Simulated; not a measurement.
Run report: Ca$_{7}$Mg$_{2}$N$_{6}$, field-gradient calculation

Ca$_{7}$Mg$_{2}$N$_{6}$ (C2/m, 15 atoms in the cell), computed with DFT, PBE, plane waves, PAW, no spin polarisation.

The structure derives from a Materials Project entry. Figures and captions count atoms from 1; the log counts them from 0 in places.

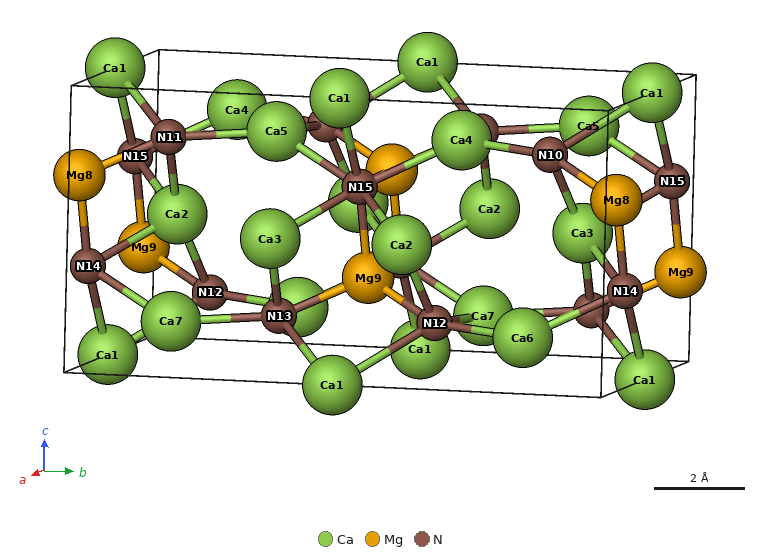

Figure 1. The input geometry (ball-and-stick view of the cell 2 times as large as that of the calculation, set on its symmetry axes, seen slightly off an axis; atoms are numbered from 1 in the order of the input). Near neighbours in the crystal (not all of them lie inside the picture): Ca has 6 N at 2.59 to 2.80 Å; Ca has 4 N at 2.41 to 2.52 Å; Mg has 4 N at 2.17 to 2.25 Å; N has 5 Ca at 2.41 to 2.80 Å and 1 Mg at 2.17 Å; N has 5 Ca at 2.48 to 2.59 Å and 2 Mg at 2.21 to 2.25 Å.

**The input**
```yaml
crystal:
  lattice:
    - [3.0711655098, -6.3302062947, 0.0]
    - [3.0711655098, 6.3302062947, 0.0]
    - [-0.5124339234, 0.0, 6.4027999666]
  atoms:
    - { symbol: Ca, position: [0.5, 0.5, 0.0] }
    - { symbol: Ca, position: [0.37754938, 0.62245062, 0.5] }
    - { symbol: Ca, position: [0.62245062, 0.37754938, 0.5] }
    - { symbol: Ca, position: [0.97767493, 0.32271626, 0.82512974] }
    - { symbol: Ca, position: [0.32271626, 0.97767493, 0.82512974] }
    - { symbol: Ca, position: [0.02232507, 0.67728374, 0.17487026] }
    - { symbol: Ca, position: [0.67728374, 0.02232507, 0.17487026] }
    - { symbol: Mg, position: [0.87904677, 0.87904677, 0.67306155] }
    - { symbol: Mg, position: [0.12095323, 0.12095323, 0.32693845] }
    - { symbol: "N", position: [0.90507616, 0.61517956, 0.80370956] }
    - { symbol: "N", position: [0.61517956, 0.90507616, 0.80370956] }
    - { symbol: "N", position: [0.09492384, 0.38482044, 0.19629044] }
    - { symbol: "N", position: [0.38482044, 0.09492384, 0.19629044] }
    - { symbol: "N", position: [0.75545726, 0.75545726, 0.34078749] }
    - { symbol: "N", position: [0.24454274, 0.24454274, 0.65921251] }
kpoints:
  mp_grid: { grid: [5, 5, 5], shift: [0.5, 0.5, 0.5] }
scf:
  occupations: { method: fermi_dirac, width: 0.02 }
hamiltonian:
  xc: pbe
  pseudopotentials: { kind: paw }
output:
  forces: true
  stress: true
  populations: true
  efg:
    quadrupole_moments_barn: { Ca: -0.0408, Mg: 0.1994, "N": 0.02044 }
    contact_densities: true
basis:
  ecutrho_ratio: 6
```

Hardware: 1 thread of Arm Neoverse V2, 24 GiB of memory available, shared host.

Launch command:
```bash
dft run input.yaml --threads 1 --pin off --max-ram 3072MiB --backend cpu --events-out ev --progress --plain --runs-dir out
```

**Output**
```
Engine: dft, aarch64-unknown-linux-gnu
Pseudopotentials: kind: paw
Pseudopotential: Ca, paw, valence charge 10, recommended cutoff 420 eV (normal), Ca.paw
Pseudopotential: Mg, paw, valence charge 10, recommended cutoff 420 eV (normal), Mg.paw
Pseudopotential: N, paw, valence charge 5, recommended cutoff 420 eV (normal), N.paw
Functional definition: PBE
  parameter kappa = 0.804
  parameter beta = 0.06672455060314922
  exchange = pbe_x(kappa = kappa, mu = beta*pi^2/3)
  correlation = pbe_c(beta = beta)
Crystal: 15 atoms, lattice volume = 248.955 Å³
Basis set: ecut = 420 eV, 4877 PW (Γ), exchange–correlation on 120×120×108 points (8 copies of the dense FFT grid, shifted against one another)
Bands: 75, of which v1, the nominal top of the filled ones, is band 60 counted from 1 (59 counted from 0)
Symmetry: 4 space group operations
Space group: C2/m (ITA 12), of the structure as read, at distance tolerance 6.3e-5 Å
k-points: 39 of 125
Non-local potential: Ca, projectors of the file, l = 0: 3, l = 1: 2, l = 2: 2
Non-local potential: Mg, projectors of the file, l = 0: 3, l = 1: 2, l = 2: 1
Non-local potential: N, projectors of the file, l = 0: 2, l = 1: 2, l = 2: 1
PAW form: soft (Blöchl's): semilocal exchange-correlation on the pseudo side does not see the compensation charge
PAW one-centre angular grid: Ca, 110 points (default); XC on 64 Gauss nodes
PAW one-centre angular grid: Mg, 110 points (default); XC on 64 Gauss nodes
PAW one-centre angular grid: N, 110 points (default); XC on 64 Gauss nodes
Initial density: superposition of atomic densities (neutral atoms: chi_scale 0, normalization atom), corrected by the library's trained network
Initial wavefunctions: pseudopotential atomic-orbital guess
Functional: x = pbe(κ = 0.804, μ = 0.2195149727645171), c = pbe(β = 0.06672455060314922)
SCF iter   1: F=—  HF=-18880.198096 eV  |F-HF|=—  |Δ(HF+E_count)|=         —  Δρ=1.97e-3  dr2=9.27e-3  ethr=1.77e-3  ⟨swp⟩=8.3  Hψ=13911  notcnv=0  defer=56
preconditioner: auto → Resta (q_TF=auto, 2.416 Å⁻¹)  ε∞=3.1  [insulator: Δε(μ)=1.413 eV  Ē_g=15.313 eV  σ=0.020 eV  W_gap=1.00  n_scr=62 (ndim 8)  ℏωp=22.3 eV  f_vac=0.001  D(μ)=0.00/eV (n_scr^D=0)  ε∞_Penn≈3.1]
SCF iter   2: F=—  HF=-18880.196736 eV  |F-HF|=—  |Δ(HF+E_count)|=   1.36e-3  Δρ=1.01e-3  dr2=2.87e-3  ethr=7.73e-6  ⟨swp⟩=2.1  Hψ=5698  notcnv=0  defer=311
SCF iter   3: F=—  HF=-18880.197173 eV  |F-HF|=—  |Δ(HF+E_count)|=   4.37e-4  Δρ=4.49e-4  dr2=5.29e-4  ethr=2.39e-6  ⟨swp⟩=2.1  Hψ=3744  notcnv=0  defer=311
SCF iter   4: F=—  HF=-18880.197138 eV  |F-HF|=—  |Δ(HF+E_count)|=   3.50e-5  Δρ=1.22e-4  dr2=4.38e-5  ethr=4.41e-7  ⟨swp⟩=2.0  Hψ=3422  notcnv=0  defer=311
SCF iter   5: F=—  HF=-18880.197070 eV  |F-HF|=—  |Δ(HF+E_count)|=   6.81e-5  Δρ=3.06e-5  dr2=2.10e-6  ethr=3.65e-8  ⟨swp⟩=2.1  Hψ=3559  notcnv=0  defer=311
SCF iter   6: F=—  HF=-18880.197072 eV  |F-HF|=—  |Δ(HF+E_count)|=   1.99e-6  Δρ=9.25e-6  dr2=3.24e-7  ethr=1.75e-9  ⟨swp⟩=2.5  Hψ=4062  notcnv=0  defer=311
SCF iter   7: F=-18880.197072 eV  HF=-18880.197072 eV  |F-HF|=1.15e-8  |Δ(HF+E_count)|=   1.84e-8  Δρ=2.66e-6  dr2=2.58e-8  ethr=8.33e-11  ⟨swp⟩=11.0  Hψ=13444  notcnv=0
SCF 1 converged in 7 iterations: F = -18880.197072 eV  dr2 = 2.58e-8
  greatest PAW one-centre occupation: 1.000 electrons in one spin orbital (limit 2), on the Mg atom at site 8 (counted from 0), in its partial waves of l = 0
SCF converged after 7 iterations
Free energy (F): -18880.197072 eV
Harris-Foulkes:  -18880.197072 eV  (|F-HF|=1.15e-8)
Internal energy: -18880.197072 eV  (E = F + TS)
E sigma→0 (E₀):  -18880.197072 eV
Fermi energy:    8.064400 eV
--- Per-component energies (eV) ---
  E_band       = -1455.279567
  E_kinetic    = 2884.217867
  E_local      = -9215.628678  (includes V_loc(G=0)·N_el)
  E_nonlocal   = 909.336842
  E_hartree    = 3162.748338
  E_xc         = -1388.362100
  E_vxc        = -1743.605419  (∫ρ·V_xc dr)
  E_paw        = -7351.981866  (= ΣΔE_a)
  E_vpaw       = -615.100774  (= ΣTr[D̂ρ^β])
  E_aug_tail   = 0.000031  (compensation charges beyond the density's cutoff)
  E_ewald      = -7880.527506
  E_smearing   = -0.000000  (= −TS)
  E_closure    = -0.000000  (closes the sum)
  Σ components = -18880.197072   (vs F -18880.197072, Δ=0.00e0)
--- Forces (eV/Å), atoms counted from 1 ---
  atom   1  Ca     0.00000000     0.00000000     0.00000000
  atom   2  Ca     0.00000000    -0.01821138     0.00000000
  atom   3  Ca     0.00000000     0.01821138     0.00000000
  atom   4  Ca    -0.00725411     0.00448221     0.01018419
  atom   5  Ca    -0.00725411    -0.00448221     0.01018419
  atom   6  Ca     0.00725411    -0.00448221    -0.01018419
  atom   7  Ca     0.00725411     0.00448221    -0.01018419
  atom   8  Mg    -0.01582589     0.00000000     0.00475579
  atom   9  Mg     0.01582589     0.00000000    -0.00475579
  atom  10  N     -0.00182114    -0.01880447    -0.00564043
  atom  11  N     -0.00182114     0.01880447    -0.00564043
  atom  12  N      0.00182114     0.01880447     0.00564043
  atom  13  N      0.00182114    -0.01880447     0.00564043
  atom  14  N     -0.00908269     0.00000000    -0.02178601
  atom  15  N      0.00908269     0.00000000     0.02178601
  max |Σ_I F_I| component: 5.20e-18 eV/Å
--- Stress (GPa, compression-positive) ---
       -0.217843       0.000000      -0.070142
        0.000000      -0.235724       0.000000
       -0.070142       0.000000      -0.220752
  P = ⅓ Tr σ = -0.2248 GPa (-2.248 kbar)
--- PAW observables at the nuclei: V_zz in 10²¹ V/m², potentials from the cell's mean, atoms counted from 1 ---
  atom   1  Ca V_zz =    -3.140717   η = 0.6817   by run symmetry: allowed   C_q = +3.0984 MHz
            electrostatic potential = -2214.588449 V   contact ρ = 41254.450815 e/Å³
  atom   2  Ca V_zz =    -7.586642   η = 0.4979   by run symmetry: allowed   C_q = +7.4845 MHz
            electrostatic potential = -2215.086433 V   contact ρ = 41256.136091 e/Å³
  atom   3  Ca V_zz =    -7.586642   η = 0.4979   by run symmetry: allowed   C_q = +7.4845 MHz
            electrostatic potential = -2215.086433 V   contact ρ = 41256.136091 e/Å³
  atom   4  Ca V_zz =    -3.878452   η = 0.3655   by run symmetry: allowed   C_q = +3.8262 MHz
            electrostatic potential = -2215.335289 V   contact ρ = 41256.251192 e/Å³
  atom   5  Ca V_zz =    -3.878452   η = 0.3655   by run symmetry: allowed   C_q = +3.8262 MHz
            electrostatic potential = -2215.335289 V   contact ρ = 41256.251192 e/Å³
  atom   6  Ca V_zz =    -3.878452   η = 0.3655   by run symmetry: allowed   C_q = +3.8262 MHz
            electrostatic potential = -2215.335289 V   contact ρ = 41256.251192 e/Å³
  atom   7  Ca V_zz =    -3.878452   η = 0.3655   by run symmetry: allowed   C_q = +3.8262 MHz
            electrostatic potential = -2215.335289 V   contact ρ = 41256.251192 e/Å³
  atom   8  Mg V_zz =    +0.889269   η = 0.9100   by run symmetry: allowed   C_q = +4.2876 MHz
            electrostatic potential = -1103.479894 V   contact ρ = 7798.727406 e/Å³
  atom   9  Mg V_zz =    +0.889269   η = 0.9100   by run symmetry: allowed   C_q = +4.2876 MHz
            electrostatic potential = -1103.479894 V   contact ρ = 7798.727406 e/Å³
  atom  10  N  V_zz =    +2.425964   η = 0.7461   by run symmetry: allowed   C_q = +1.1990 MHz
            electrostatic potential = -515.260888 V   contact ρ = 1415.990981 e/Å³
  atom  11  N  V_zz =    +2.425964   η = 0.7461   by run symmetry: allowed   C_q = +1.1990 MHz
            electrostatic potential = -515.260888 V   contact ρ = 1415.990981 e/Å³
  atom  12  N  V_zz =    +2.425964   η = 0.7461   by run symmetry: allowed   C_q = +1.1990 MHz
            electrostatic potential = -515.260888 V   contact ρ = 1415.990981 e/Å³
  atom  13  N  V_zz =    +2.425964   η = 0.7461   by run symmetry: allowed   C_q = +1.1990 MHz
            electrostatic potential = -515.260888 V   contact ρ = 1415.990981 e/Å³
  atom  14  N  V_zz =    -0.731836   η = 0.9917   by run symmetry: allowed   C_q = -0.3617 MHz
            electrostatic potential = -515.136884 V   contact ρ = 1415.274106 e/Å³
  atom  15  N  V_zz =    -0.731836   η = 0.9917   by run symmetry: allowed   C_q = -0.3617 MHz
            electrostatic potential = -515.136884 V   contact ρ = 1415.274106 e/Å³
--- Band table (eV; the first three rows and the last of 39) ---
  k-point 0: bands = ["-66.1729", "-66.1694", "-32.9641", "-32.9600", "-32.9356", "-32.9133", "-32.9091", "-32.8966", "-32.0769", "-31.7413", "-31.6969", "-31.5331", "-31.5010", "-31.4676", "-31.4552", "-13.2517", "-13.2389", "-13.1730", "-13.1450", "-13.0063", "-12.9445", "-12.8999", "-12.8969", "-12.8174", "-12.7942", "-12.7485", "-12.6964", "-12.6763", "-12.5704", "-12.5666", "-12.5542", "-12.4753", "-12.4288", "-12.4218", "-12.4119", "-12.3888", "-4.3185", "-3.8211", "-3.6864", "-3.6283", "-3.5860", "-3.4888", "4.8203", "5.2394", "5.6064", "5.6694", "6.0117", "6.1282", "6.2258", "6.4683", "6.4841", "6.6039", "6.6176", "6.7792", "6.8392", "6.8670", "6.9474", "6.9613", "7.1876", "7.2245", "9.0062", "10.1143", "10.2081", "10.7631", "11.0655", "11.2555", "11.2728", "11.3313", "11.5855", "11.7844", "12.0092", "12.0844", "12.2262", "12.2856", "12.6230"]
  k-point 1: bands = ["-66.1729", "-66.1694", "-32.9641", "-32.9600", "-32.9355", "-32.9133", "-32.9092", "-32.8967", "-32.0766", "-31.7412", "-31.6970", "-31.5346", "-31.5001", "-31.4683", "-31.4541", "-13.2652", "-13.2575", "-13.1617", "-13.0859", "-13.0062", "-13.0016", "-12.9006", "-12.8693", "-12.8307", "-12.7829", "-12.7482", "-12.6856", "-12.6824", "-12.5843", "-12.5580", "-12.5466", "-12.4874", "-12.4319", "-12.4294", "-12.4021", "-12.3917", "-4.2117", "-3.9003", "-3.7030", "-3.6330", "-3.6050", "-3.4614", "4.8795", "5.1614", "5.4488", "5.5975", "5.9444", "6.2122", "6.2799", "6.3419", "6.5237", "6.5617", "6.6555", "6.7633", "6.8728", "6.9343", "6.9810", "6.9920", "7.0745", "7.1515", "9.4790", "10.1036", "10.2209", "10.7014", "10.8249", "11.1657", "11.2376", "11.5060", "11.5105", "11.8265", "11.9109", "12.1900", "12.3140", "12.6840", "12.8126"]
  k-point 2: bands = ["-66.1729", "-66.1694", "-32.9642", "-32.9599", "-32.9354", "-32.9132", "-32.9092", "-32.8967", "-32.0764", "-31.7406", "-31.6970", "-31.5372", "-31.4998", "-31.4687", "-31.4523", "-13.2736", "-13.2571", "-13.1649", "-13.0927", "-13.0642", "-13.0324", "-12.8436", "-12.8013", "-12.8012", "-12.7693", "-12.7664", "-12.6789", "-12.6549", "-12.5951", "-12.5403", "-12.5368", "-12.5119", "-12.4569", "-12.4368", "-12.4261", "-12.4065", "-4.1650", "-3.9314", "-3.7469", "-3.6253", "-3.5969", "-3.4339", "4.8020", "5.1726", "5.4004", "5.6634", "5.8413", "6.0578", "6.2033", "6.3582", "6.5763", "6.6222", "6.7215", "6.7532", "6.7895", "6.8993", "7.0260", "7.0533", "7.0749", "7.2004", "9.8543", "10.1356", "10.4874", "10.6922", "10.7031", "11.0301", "11.2655", "11.4541", "11.4901", "11.8202", "11.8360", "12.0055", "12.5601", "12.6735", "12.9453"]
  k-point 38: bands = ["-66.1729", "-66.1694", "-32.9639", "-32.9602", "-32.9354", "-32.9134", "-32.9091", "-32.8968", "-32.0763", "-31.7368", "-31.7010", "-31.5412", "-31.4927", "-31.4742", "-31.4497", "-13.2434", "-13.2075", "-13.1890", "-13.1517", "-13.0468", "-13.0369", "-12.8637", "-12.8303", "-12.8084", "-12.7354", "-12.7225", "-12.6995", "-12.6274", "-12.6018", "-12.5628", "-12.5304", "-12.5020", "-12.4592", "-12.4543", "-12.4331", "-12.4081", "-4.0753", "-3.8446", "-3.6945", "-3.6558", "-3.6530", "-3.6022", "4.7310", "4.8698", "5.3138", "5.8303", "6.0068", "6.0615", "6.3096", "6.3984", "6.5872", "6.7188", "6.7569", "6.8103", "6.8916", "6.9633", "7.0102", "7.0374", "7.0474", "7.3590", "9.9424", "10.0512", "10.4506", "10.4711", "10.5278", "10.8736", "10.9984", "11.0800", "11.5091", "12.1916", "12.3365", "12.5874", "12.6320", "12.7194", "12.7979"]
--- Löwdin populations: 15 sites ---
  site symbol       q [e]
     0     Ca      8.4771
     1     Ca      8.4740
     2     Ca      8.4740
     3     Ca      8.4678
     4     Ca      8.4678
     5     Ca      8.4678
     6     Ca      8.4678
     7     Mg      8.6266
     8     Mg      8.6266
     9      N      6.7101
    10      N      6.7101
    11      N      6.7101
    12      N      6.7101
    13      N      6.7502
    14      N      6.7502
  spilling = 0.025918 (of n_electrons = 120.000000)
```

**File populations.tsv**
```
# site	symbol	l	j	q
# orbitals = lowdin
# n_electrons = 120.000000
# spilling = 0.025918
0	Ca	0_3S	-	1.982517
0	Ca	0_4S	-	0.507314
0	Ca	1_3P	-	5.987233
1	Ca	0_3S	-	1.979943
1	Ca	0_4S	-	0.511414
1	Ca	1_3P	-	5.982604
2	Ca	0_3S	-	1.979943
2	Ca	0_4S	-	0.511414
2	Ca	1_3P	-	5.982604
3	Ca	0_3S	-	1.978842
3	Ca	0_4S	-	0.506159
3	Ca	1_3P	-	5.982772
4	Ca	0_3S	-	1.978842
4	Ca	0_4S	-	0.506159
4	Ca	1_3P	-	5.982772
5	Ca	0_3S	-	1.978842
5	Ca	0_4S	-	0.506159
5	Ca	1_3P	-	5.982772
6	Ca	0_3S	-	1.978842
6	Ca	0_4S	-	0.506159
6	Ca	1_3P	-	5.982772
7	Mg	0_2S	-	1.993591
7	Mg	0_3S	-	0.633248
7	Mg	1_2P	-	5.999719
8	Mg	0_2S	-	1.993591
8	Mg	0_3S	-	0.633248
8	Mg	1_2P	-	5.999719
9	N	0_2S	-	1.806144
9	N	1_2P	-	4.903915
10	N	0_2S	-	1.806144
10	N	1_2P	-	4.903915
11	N	0_2S	-	1.806144
11	N	1_2P	-	4.903915
12	N	0_2S	-	1.806144
12	N	1_2P	-	4.903915
13	N	0_2S	-	1.798794
13	N	1_2P	-	4.951423
14	N	0_2S	-	1.798794
14	N	1_2P	-	4.951423
```

**Results in brief**

```tsv
quantity	value
outcome	converged
space group (tolerance 0.01 Å)	C2/m (12)
electrons treated	120
free energy	−18880.1971 eV
Fermi energy	8.064 eV
gap on the k-point mesh	1.42 eV
pressure	−0.22 GPa
field gradient V_zz (10²¹ V/m²)	Ca −3.14, Ca −7.59, Ca −7.59, Ca −3.88, Ca −3.88, Ca −3.88, Ca −3.88, Mg 0.89 (the first 8 of 15 sites)
largest force (length of the vector)	0.024 eV/Å
wall time	60 s
peak memory	0.86 GiB
```

**Remarks**

Settings chosen away from the usual ones: basis.ecutrho_ratio = 6, kpoints.mp_grid.shift = [0.5, 0.5, 0.5].
